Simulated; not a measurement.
# One crystal, many levels of theory: WS2 (layers cut from the bulk crystal)

Aim: the gap of WS2 (layers cut from the bulk crystal) at several levels of theory on one structure, with the time that each takes.

Calculated with an electronic-structure code; density functionals, hybrids and G0W0, plane waves, PAW.

## Step 1: Set-up

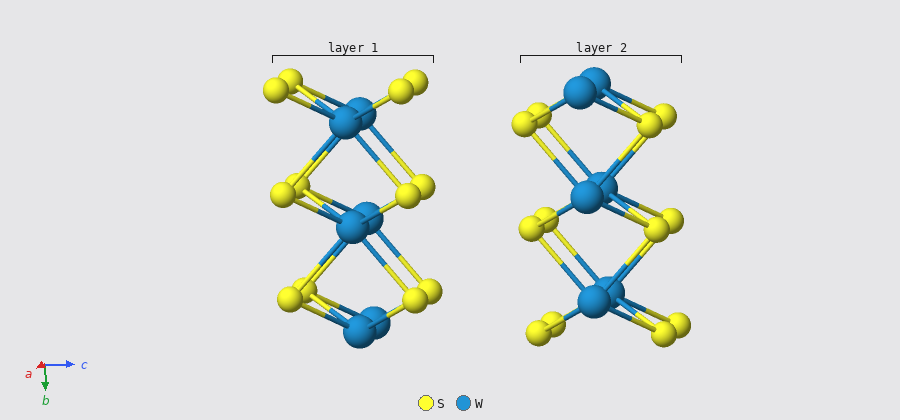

The cell as given, from the side, with the c axis across the page (sulfur yellow, tungsten blue). 2×3×1 cells are drawn.

The cell holds 6 atoms: 4 S and 2 W. Its edges and angles: a = 3.157 Å, b = 3.157 Å, c = 41.700 Å, α = 90.0°, β = 90.0°, γ = 120.0°. It derives from WS2. Regions: layer 1, 3 atoms (2 S and 1 W); layer 2, 3 atoms (2 S and 1 W). Vacuum lies along c.

The structure was relaxed with PBE-D3(BJ). The runs that relaxed it are not among those shown. Spin-orbit coupling is left out unless a step names it. The Coulomb interaction is cut off across the vacuum.

## Step 2: PBE on the 9×9×1 mesh

The cheap functional maps the bands first; the places of the edges decide which points the dearer methods must see.

This step: DFT, PBE, plane waves, PAW; PAW set soft_1.

input.yaml

```yaml
crystal:
  lattice:
    - [3.1571023011, 0.0, 0.0]
    - [-1.5785511505, 2.7341307951, 0.0]
    - [0.0, 0.0, 41.7]
  atoms:
    - { symbol: S, position: [0.6666666667, 0.3333333333, 0.3892577191] }
    - { symbol: W, position: [0.3333333333, 0.6666666667, 0.4270625379] }
    - { symbol: S, position: [0.6666666667, 0.3333333333, 0.4648236041] }
    - { symbol: S, position: [0.3333333333, 0.6666666667, 0.5351763959] }
    - { symbol: W, position: [0.6666666667, 0.3333333333, 0.5729374621] }
    - { symbol: S, position: [0.3333333333, 0.6666666667, 0.6107422809] }
  periodic: [true, true, false]
kpoints:
  mp_grid: { grid: [9, 9, 1] }
  band_path:
    path:
      - [0, 0, 0]
      - [0.5, 0, 0]
      - [0.3333333333333, 0.3333333333333, 0]
      - [0, 0, 0]
    npoints: 10
hamiltonian:
  xc: pbe
  pseudopotentials: { kind: paw, paw: { folder: soft_1 } }
scf:
  occupations: { method: fermi_dirac, width: 0.02 }
  n_extra_bands: 6
output:
  eigenvalues: true
  write_density: true
  write_potential: true
  elf: true
  volumetric_format: npy
```

Launch:

```bash
dft run input.yaml --threads 2 --pin off --max-ram 73728MiB --backend cuda --events-out ev --progress --plain --runs-dir out --devices 1 --max-vram 13GiB
```

Numbers of over 12 decimals in the logs are rounded to 6 here.

What it wrote:

```text
scf.n_extra_bands = 6 over 26 filled bands (N_el = 52.0): the run solves 32 bands
GPUs: using 1 of 1 available (devices: 1).
Engine: dft, x86_64-unknown-linux-gnu
Pseudopotentials: kind: paw
Pseudopotential: S, paw, valence charge 6, recommended cutoff 420 eV (normal), soft_1/S.paw
Pseudopotential: W, paw, valence charge 14, recommended cutoff 420 eV (normal), soft_1/W.paw
Functional definition: PBE
  parameter kappa = 0.804
  parameter beta = 0.066725
  exchange = pbe_x(kappa = kappa, mu = beta*pi^2/3)
  correlation = pbe_c(beta = beta)
device memory: the entry about to start is reckoned to put 3.0 GiB on a device that reports 38.9 GiB free (of which the cap on the GPU budget leaves the run 13.0 GiB)
GPU FFT provider: cuFFT
GPU libraries: cuBLAS 13.8.2, cuFFT 12.4.0, cuSOLVER 12.3.4
Crystal: 6 atoms, lattice volume = 359.952 Å³
Basis set: ecut = 420 eV, 6919 PW (Γ)
Bands: 32, of which v1, the nominal top of the filled ones, is band 26 counted from 1 (25 counted from 0)
Symmetry: 12 space group operations
Space group: P-3m1 (ITA 164), of the structure as read, at distance tolerance 7.1e-5 Å
k-points: 12 of 81
Non-local potential: S, projectors of the file, l = 0: 2, l = 1: 2, l = 2: 1
Non-local potential: W, projectors of the file, l = 0: 3, l = 1: 2, l = 2: 2, l = 3: 1
PAW form: soft (Blöchl's): semilocal exchange-correlation on the pseudo side does not see the compensation charge
PAW one-centre angular grid: S, 110 points (default); XC on 64 Gauss nodes
PAW one-centre angular grid: W, 590 points (default); XC on 64 Gauss nodes
Initial density: superposition of atomic densities (neutral atoms: chi_scale 0, normalization atom)
Initial wavefunctions: pseudopotential atomic-orbital guess
GPU buffer pool allocated for 165888 grid points (all kernels)
GPU transforms: local potential and band sums: pruned to the plane-wave sphere, on 24×24×288
Functional: x = pbe(κ = 0.804, μ = 0.219515), c = pbe(β = 0.066725)
SCF iter   1: F=—  HF=-24385.791093 eV  |F-HF|=—  |Δ(HF+E_count)|=         —  Δρ=2.55e-2  dr2=2.65e0  ethr=3.10e-3  ⟨swp⟩=16.4  Hψ=3284  notcnv=0
preconditioner: auto → Resta (q_TF=auto, 1.976 Å⁻¹)  ε∞=2.8  [insulator: Δε(μ)=1.443 eV  Ē_g=8.745 eV  σ=0.020 eV  W_gap=1.00  n_scr=26 (ndim 8)  ℏωp=11.7 eV  f_vac=0.687  D(μ)=0.00/eV (n_scr^D=0)  ε∞_Penn≈2.8  vacuum switching on, ρ_ref=5.5e-3 e/Å³]
SCF iter   2: F=—  HF=-24385.088144 eV  |F-HF|=—  |Δ(HF+E_count)|=   7.03e-1  Δρ=1.08e-2  dr2=6.13e-1  ethr=3.10e-3  ⟨swp⟩=4.2  Hψ=1081  notcnv=0
SCF iter   3: F=—  HF=-24385.014275 eV  |F-HF|=—  |Δ(HF+E_count)|=   7.39e-2  Δρ=6.41e-3  dr2=2.08e-1  ethr=1.18e-3  ⟨swp⟩=4.1  Hψ=827  notcnv=0
SCF iter   4: F=—  HF=-24384.980360 eV  |F-HF|=—  |Δ(HF+E_count)|=   3.39e-2  Δρ=1.89e-3  dr2=8.83e-3  ethr=4.00e-4  ⟨swp⟩=3.8  Hψ=893  notcnv=0
SCF iter   5: F=—  HF=-24384.981530 eV  |F-HF|=—  |Δ(HF+E_count)|=   1.17e-3  Δρ=4.47e-4  dr2=1.36e-3  ethr=1.70e-5  ⟨swp⟩=3.2  Hψ=966  notcnv=0
SCF iter   6: F=—  HF=-24384.981541 eV  |F-HF|=—  |Δ(HF+E_count)|=   1.10e-5  Δρ=1.55e-4  dr2=6.76e-4  ethr=2.61e-6  ⟨swp⟩=3.7  Hψ=867  notcnv=0
SCF iter   7: F=—  HF=-24384.981575 eV  |F-HF|=—  |Δ(HF+E_count)|=   3.39e-5  Δρ=1.02e-4  dr2=1.85e-4  ethr=1.30e-6  ⟨swp⟩=3.2  Hψ=653  notcnv=0
SCF iter   8: F=—  HF=-24384.981331 eV  |F-HF|=—  |Δ(HF+E_count)|=   2.44e-4  Δρ=4.46e-5  dr2=3.25e-5  ethr=3.55e-7  ⟨swp⟩=1.8  Hψ=488  notcnv=0
SCF iter   9: F=—  HF=-24384.981702 eV  |F-HF|=—  |Δ(HF+E_count)|=   3.71e-4  Δρ=7.37e-6  dr2=1.02e-6  ethr=6.25e-8  ⟨swp⟩=3.1  Hψ=683  notcnv=0
SCF iter  10: F=-24384.981702 eV  HF=-24384.981702 eV  |F-HF|=6.35e-8  |Δ(HF+E_count)|=   1.50e-8  Δρ=2.01e-6  dr2=8.34e-8  ethr=1.92e-10  ⟨swp⟩=5.5  Hψ=2031  notcnv=0
SCF 1 converged in 10 iterations: F = -24384.981702 eV  dr2 = 8.34e-8
[...]
device memory: the entry about to start is reckoned to put 2.7 GiB on a device that reports 38.3 GiB free (of which the cap on the GPU budget leaves the run 13.0 GiB)
NSCF: frozen V_eff on 31 k-points
WARN: The output density's exchange-correlation potential varies sharply where the density is thin. Do not read a vacuum level from v_tot or v_xc, or from such a field of the output density. On a cell that repeats whose density bears no net charge and no dipole along the vacuum's axis use v_es (v_loc + v_h of the components); under efield.dipole_correction with no amplitude use v_es + v_field, which holds any externa [...]
SCF converged after 10 iterations
Free energy (F): -24384.981702 eV
Harris-Foulkes:  -24384.981702 eV  (|F-HF|=6.35e-8)
Internal energy: -24384.981702 eV  (E = F + TS)
E sigma→0 (E₀):  -24384.981702 eV
Fermi energy:    -4.565905 eV
--- Per-component energies (eV) ---
  E_band       = -1244.911046
  E_kinetic    = 1269.301423
  E_local      = -191946.070577  (includes V_loc(G=0)·N_el)
  E_nonlocal   = 87.687473
  E_hartree    = 95250.994799
  E_xc         = -892.229369
  E_vxc        = -795.319687  (∫ρ·V_xc dr)
  E_paw        = -19589.426267  (= ΣΔE_a)
  E_vpaw       = -362.554346  (= ΣTr[D̂ρ^β])
  E_aug_tail   = 0.000309  (compensation charges beyond the density's cutoff)
  E_ewald      = 91434.760507
  E_smearing   = -0.000000  (= −TS)
  E_closure    = 0.000000  (closes the sum)
  Σ components = -24384.981702   (vs F -24384.981702, Δ=0.00e0)
--- Band table (eV; the first three rows and the last of 12) ---
  k-point 0: bands = [... 22 lower, -7.2440, -7.2440, -6.0147, -5.2662, -2.7681, -2.7681, -2.7502, -2.7502, ... 2 higher]
  k-point 1: bands = [... 22 lower, -7.2043, -6.8469, -6.0608, -5.5699, -3.0839, -2.9688, -2.8912, -2.8677, ... 2 higher]
  k-point 2: bands = [... 22 lower, -7.4625, -7.0667, -6.4532, -6.3817, -3.5728, -3.1523, -3.1464, -3.0071, ... 2 higher]
  k-point 11: bands = [... 22 lower, -8.0860, -8.0860, -5.7589, -5.6389, -3.7599, -3.7599, -2.7652, -2.0900, ... 2 higher]
```

Wall time 6.2 s (1 × NVIDIA H100 80GB HBM3 (shared by 6 runs) with 2 threads of AMD EPYC 7R13 (Zen 3), shared host); peak memory 1 GiB.

Reading the cycles: dr2 is the Hartree energy of the density residual (eV), the measure of convergence; HF is the Harris–Foulkes estimate of the energy, which meets the free energy F at convergence.

This step gave:

```
filled bands                    : 26
gap                             : 1.354 eV
valence top at                  : Γ
conduction bottom at            : k = (0.167, 0.167, 0.000)
least direct gap                : 1.879 eV
cell height                     : 41.70 Å
thickness between outer atoms   : 9.236 Å
ionisation potential (top face) : 5.266 eV
electron affinity (top face)    : 3.912 eV
```

The gap is indirect, with the least direct gap 0.52 eV higher.

## Step 3: PBE+SOC on the 9×9×1 mesh

The many-body steps leave out spin-orbit coupling, so its effect is taken from a two-component run, with twice the bands.

This step: DFT, PBE with spin-orbit coupling, plane waves, PAW; PAW set soft_1.

input.yaml: that of step 2 with these lines changed.

```diff
@@ -17,18 +17,17 @@
     path:
-      - [0, 0, 0]
-      - [0.5, 0, 0]
-      - [0.3333333333333, 0.3333333333333, 0]
-      - [0, 0, 0]
-    npoints: 10
+      - [0.0, 0.0, 0.0]
+      - [0.5, 0.0, 0.0]
+      - [0.3333333333, 0.3333333333, 0.0]
+      - [0.1666666667, 0.1666666667, 0.0]
+    npoints: 1
 hamiltonian:
   xc: pbe
-  pseudopotentials: { kind: paw, paw: { folder: soft_1 } }
+  pseudopotentials: { kind: paw_fr, paw: { folder: soft_1 } }
 scf:
-  occupations: { method: fermi_dirac, width: 0.02 }
-  n_extra_bands: 6
+  occupations: { method: fixed }
+  n_extra_bands: 12
+magnetization:
+  noncollinear: true
+  spin_orbit: true
 output:
   eigenvalues: true
-  write_density: true
-  write_potential: true
-  elf: true
-  volumetric_format: npy
```

What it wrote:

```text
[...]
GPUs: using 1 of 1 available (devices: 1).
[...]
non-collinear run that drives no moment, with spin-orbit: no starting moment large enough to seed its density (crystal.atoms[].spin), no starting occupations that ask for one, no magnetisation constraint and no magnetic field, so the semilocal B_xc is pinned to zero
[...]
GPU FFT provider: cuFFT
GPU libraries: cuBLAS 13.8.2, cuFFT 12.4.0, cuSOLVER 12.3.4
Crystal: 6 atoms, lattice volume = 359.952 Å³
Basis set: ecut = 420 eV, 6919 PW (Γ)
Bands: 64, of which v1, the nominal top of the filled ones, is band 52 counted from 1 (51 counted from 0)
Symmetry: 12 space group operations + 12 with time reversal
[...]
k-points: 12 of 81
Projection manifold: j_resolved (fully-relativistic pseudo-atomic orbitals)
[...]
GPU buffer pool allocated for 165888 grid points (all kernels)
[...]
site 1: m = (+0.0000, +0.0000, +0.0000) μB, |m| = 0.0000 μB  (R = 0.99 Å)
  site 2: m = (+0.0000, +0.0000, +0.0000) μB, |m| = 0.0000 μB  (R = 0.99 Å)
  site 3: m = (+0.0000, +0.0000, +0.0000) μB, |m| = 0.0000 μB  (R = 0.99 Å)
  site 4: m = (+0.0000, +0.0000, +0.0000) μB, |m| = 0.0000 μB  (R = 0.99 Å)
  site 5: m = (+0.0000, +0.0000, +0.0000) μB, |m| = 0.0000 μB  (R = 0.99 Å)
Free energy (F): -24434.232196 eV
[...]
Internal energy: -24434.232196 eV  (E = F + TS)
E sigma→0 (E₀):  -24434.232196 eV
Fermi energy:    -5.245478 eV
[...]
--- Band table (eV; the first three rows and the last of 12) ---
  k-point 0: bands = [... 48 lower, -5.9793, -5.9793, -5.2455, -5.2455, -2.8441, -2.8441, -2.8387, -2.8387, ... 8 higher]
  k-point 1: bands = [... 48 lower, -6.0341, -6.0341, -5.5521, -5.5521, -3.1541, -3.1541, -3.0652, -3.0652, ... 8 higher]
  k-point 2: bands = [... 48 lower, -6.4309, -6.4309, -6.3602, -6.3602, -3.6141, -3.6141, -3.2640, -3.2640, ... 8 higher]
  k-point 11: bands = [... 48 lower, -5.9076, -5.9076, -5.4732, -5.4732, -3.8039, -3.8039, -3.7646, -3.7646, ... 8 higher]
[key lines of the parts left out:]
SCF converged after 10 iterations
Magnetization: |M| = 0.0000 μB,  M = (+0.0000, +0.0000, +0.0000) μB
```

It took 4.5 s on 1 × NVIDIA H100 80GB HBM3 (shared by 6 runs) with 2 threads; peak memory 1 GiB; 4.5 s of CPU time.

This step gave:

* gap: 1.291 eV
* valence top at: Γ
* conduction bottom at: k = (0.167, 0.167, 0.000)
* least direct gap: 1.669 eV
* cell height: 41.70 Å
* thickness between outer atoms: 9.236 Å
* ionisation potential (top face): 5.245 eV
* electron affinity (top face): 3.955 eV

The gap stands −0.06 eV against PBE.

## Step 4: HSE06 on the 9×9×1 mesh

HSE06 mixes in a quarter of exact exchange at short range. Exchange couples all pairs of k points, which makes a full band path dear, so levels are read on the mesh and at chosen points.

This step: DFT, HSE06, plane waves, PAW; PAW set soft_1.

input.yaml: that of step 3 with these lines changed.

```diff
@@ -23,10 +23,7 @@
 hamiltonian:
-  xc: pbe
-  pseudopotentials: { kind: paw_fr, paw: { folder: soft_1 } }
+  xc: hse06
+  pseudopotentials: { kind: paw, paw: { folder: soft_1 } }
 scf:
   occupations: { method: fixed }
-  n_extra_bands: 12
-magnetization:
-  noncollinear: true
-  spin_orbit: true
+  n_extra_bands: 6
 output:
```

What it wrote:

```text
[...]
GPUs: using 1 of 1 available (devices: 1).
[...]
davidson cushion auto → on  (no smearing: the cushion is to keep the highest requested band from converging to the state above it; pin scf.eigensolver.cushion to override)
[...]
GPU FFT provider: cuFFT
GPU libraries: cuBLAS 13.8.2, cuFFT 12.4.0, cuSOLVER 12.3.4
Crystal: 6 atoms, lattice volume = 359.952 Å³
Basis set: ecut = 420 eV, 6919 PW (Γ)
[...]
k-point 0: bands = [... 22 lower, -7.8691, -7.8691, -6.4750, -5.6680, -2.4553, -2.4553, -2.4242, -2.4242, ... 2 higher]
  k-point 1: bands = [... 22 lower, -7.8769, -7.5178, -6.5412, -6.0069, -2.8309, -2.7006, -2.6067, -2.5679, ... 2 higher]
  k-point 2: bands = [... 22 lower, -8.2042, -7.7792, -6.9874, -6.9085, -3.3680, -2.9150, -2.9133, -2.7594, ... 2 higher]
  k-point 11: bands = [... 22 lower, -8.9232, -8.9232, -6.1668, -6.0378, -3.6684, -3.6684, -2.4287, -1.6796, ... 2 higher]
  the weakly bound empty levels are not read free of the cell's end (exact_exchange)
[key lines of the parts left out:]
Free energy (F): -24388.936646 eV
Fermi energy:    -5.667983 eV
```

Wall time 35 s (1 × NVIDIA H100 80GB HBM3 (shared by 6 runs) with 2 threads); peak memory 1.9 GiB; 45 s of CPU time.

Numbers from this step:

```yaml
gap: 1.922 eV
valence_top_at: Γ
conduction_bottom_at: k = (0.167, 0.167, 0.000)
least_direct_gap: 2.369 eV
ionisation_potential_top_face: 5.668 eV
electron_affinity_top_face: 3.746 eV
```

The gap stands +0.57 eV against PBE.

## Step 5: G0W0@PBE, 9×9×1 mesh, 478 empty bands, screening to 70 eV, PAW set soft_1 files

Now the one-shot GW correction: screening in the RPA, then the self-energy of the levels asked for. This step takes PAW set soft_1 files.

This step: G0W0 on PBE, plane waves, PAW; PAW set soft_1.

input.yaml: that of step 4 with these lines changed.

```diff
@@ -15,11 +15,4 @@
   mp_grid: { grid: [9, 9, 1] }
-  band_path:
-    path:
-      - [0.0, 0.0, 0.0]
-      - [0.5, 0.0, 0.0]
-      - [0.3333333333, 0.3333333333, 0.0]
-      - [0.1666666667, 0.1666666667, 0.0]
-    npoints: 1
 hamiltonian:
-  xc: hse06
+  xc: pbe
   pseudopotentials: { kind: paw, paw: { folder: soft_1 } }
@@ -27,4 +20,8 @@
   occupations: { method: fixed }
-  n_extra_bands: 6
-output:
-  eigenvalues: true
+  convergence: { dr2_threshold: 1.0e-10 }
+gw:
+  n_empty_bands: 478
+  ecut_chi: 70.0
+  qp_bands: [v2, c2]
+  qp_kpoints: band_edges
+  screening: { model: contour_deformation }
```

What it wrote:

```text
GPUs: using 1 of 1 available (devices: 1).
[...]
GPU FFT provider: cuFFT
GPU libraries: cuBLAS 13.8.2, cuFFT 12.4.0, cuSOLVER 12.3.4
Crystal: 6 atoms, lattice volume = 359.952 Å³
Basis set: ecut = 420 eV, 6919 PW (Γ)
Bands: 32, of which v1, the nominal top of the filled ones, is band 26 counted from 1 (25 counted from 0)
[... 1 set-up line as in the run before ...]
[...]
k-points: 12 of 81
[...]
1    28     -2.9688   -13.4593    -3.7605   -17.8271  0.7441    -2.3527    -2.3615  root
[...]
11    25     -5.7589   -18.6476     0.6023   -17.9458  0.7510    -5.8585    -5.8583  root
    11    26     -5.6388   -18.9187     0.5571   -18.2900  0.7510    -5.7104    -5.7104  root
    11    27     -3.7598   -15.8446    -3.4748   -19.9125  0.7512    -3.1603    -3.1667  root
    11    28     -3.7598   -15.8446    -3.4748   -19.9125  0.7512    -3.1603    -3.1667  root
[key lines of the parts left out:]
SCF converged after 14 iterations
Free energy (F): -24384.981702 eV
Fermi energy:    -5.266244 eV
```

Wall time 58 s (1 × NVIDIA H100 80GB HBM3 (shared by 6 runs) with 2 threads); peak memory 2.4 GiB.

Numbers from this step:

```
bands summed                                 : 504
plane waves in the screening matrix          : 477
G0W0 gap on the mesh                         : 2.042 eV
k of the valence top                         : 0, 0, 0
k of the conduction bottom                   : 0.1111, 0.2222, 0
starting gap on the mesh                     : 1.451 eV
least direct G0W0 gap on the computed points : 2.544 eV
```

The gap on the mesh goes from 1.45 eV to 2.04 eV, a correction of +0.59 eV. Between the two edge states, bare exchange in place of the xc potential would open the gap by 4.88 eV, and correlation takes back 4.29 eV. The start differs from the 1.35 eV found before because this mesh misses an edge.

## Step 6: All levels together

Times are wall times on 1 × NVIDIA H100 80GB HBM3 (shared by 6 runs) with 2 threads of AMD EPYC 7R13 (Zen 3), shared host, good to a factor of about two. G0W0 rows are gaps on the mesh, lowered by the amount that the mesh misses the start's edges, a rough step that assumes the same correction there, and left as they are where G0W0 moved an edge. Each GW time includes its own self-consistent start, and the row with a band path holds that path's cost.

| level | mesh | empty bands, cutoff | gap (eV) | least direct gap (eV) | time |
| --- | --- | --- | --- | --- | --- |
| PBE | 9×9×1 | - | 1.35 | 1.88 | 6.2 s |
| PBE+SOC | 9×9×1 | - | 1.29 | 1.67 | 4.5 s |
| HSE06 | 9×9×1 | - | 1.92 | 2.37 | 35 s |
| G0W0@PBE | 9×9×1 | 478, 70 eV | 1.94 | - | 58 s |

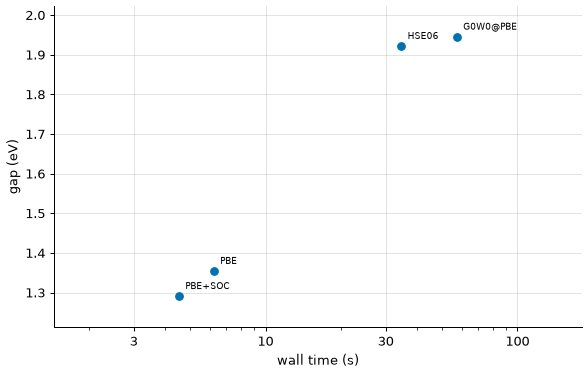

Gap against wall time for each level.

## Step 7: What came out

```json
{"PBE": "1.35 eV", "PBE+SOC": "1.29 eV", "HSE06": "1.92 eV", "G0W0@PBE": "1.94 eV (504 bands)", "how G0W0 is read": "gap on the mesh, lowered by the amount that the mesh misses the start's edges, a rough step that assumes the same correction there", "known limits": "not at the basis limit; coarse mesh for a sheet; no spin-orbit coupling"}
```

What this shows: The lowest rung within 0.25 eV of G0W0@PBE is HSE06 (1.92 eV). Of the functionals, HSE06 lies nearest G0W0@PBE (−0.02 eV). Spin-orbit coupling changes the PBE gap by −0.06 eV; only rows marked SOC hold it. Bands and cutoff are finite, so the gap is not at the basis limit. The miss can reach some tenths of an eV and take either sign; the mesh is an error of its own. The mesh in the plane is coarse for a sheet; gap and any exciton binding can still move on denser ones.

[Paths, hosts, dates, memory and timing lines, banners, echoed tables and standing remarks are left out of the program output.]

[Logs are printed without paths, hosts, clocks, repeated set-up lines and the standing remarks that a program may print on its own settings, such as how far it seeks lower states.]

[Runs of the session that timed out or met a known fault of the program may be left out.]

[Cells called generated may have been cut or substituted from an entry of the Crystallography Open Database or the Materials Project.]

[Hosts, paths, dates, database ids (printed as entryN), source tags and the programs' standing remarks are cut or masked in the printed files.]
